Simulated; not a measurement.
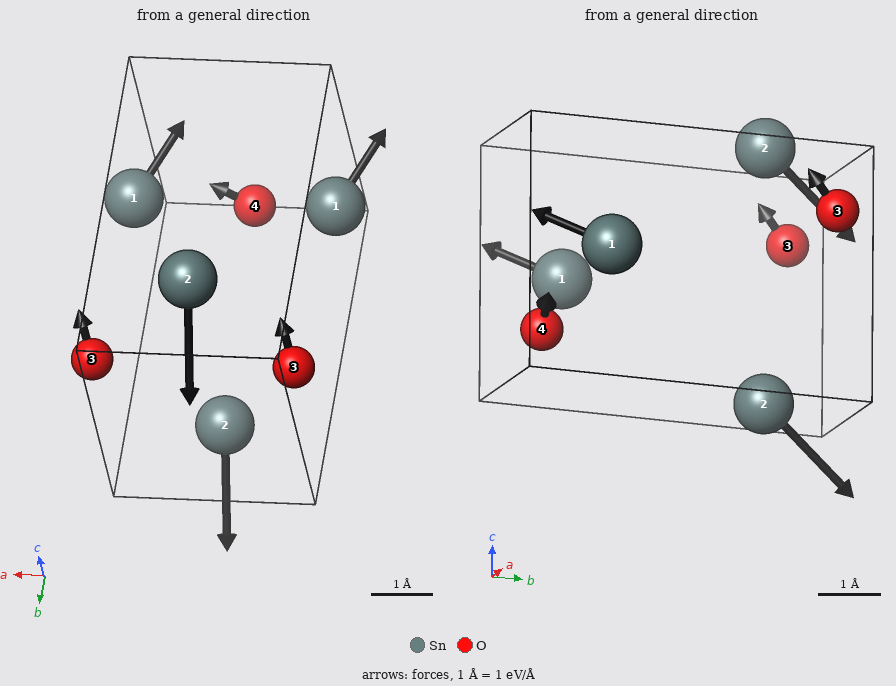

The figure gives a spheres-only picture of the atoms, viewed from two general directions. One simulation cell is framed, with atoms on its boundary repeated. The arrows are the computed forces on the atoms.

System: SnO. Setup: DFT PBEsol, scalar-relativistic, plane waves, PAW; a cutoff energy of 420 eV, 8×6×6 k-mesh, Gaussian smearing of 0.05 eV, no spin polarisation.

> Are the atoms in equilibrium?

No. The atoms still feel forces of up to about 1.7 eV/Å, far above a usual threshold of 0.01 to 0.03 eV/Å.

> Where does the largest force act?

Sn2, about 1.7 eV/Å.

> How do the mean forces compare between the elements?

Mean magnitudes: about Sn 1.4 eV/Å, O 0.54 eV/Å.

The structure was taken from a structure listed in the Materials Project. The cell was then strained or its atoms displaced on purpose. It was the input of a calculation with the program.

Timing: the PBEsol single point behind this (4 atoms in its input) took 8.6 s of wall time on 2 threads of Arm Neoverse V2, with a peak memory of 0.47 GiB. The host was shared, so the time is rough. The program was a development build.
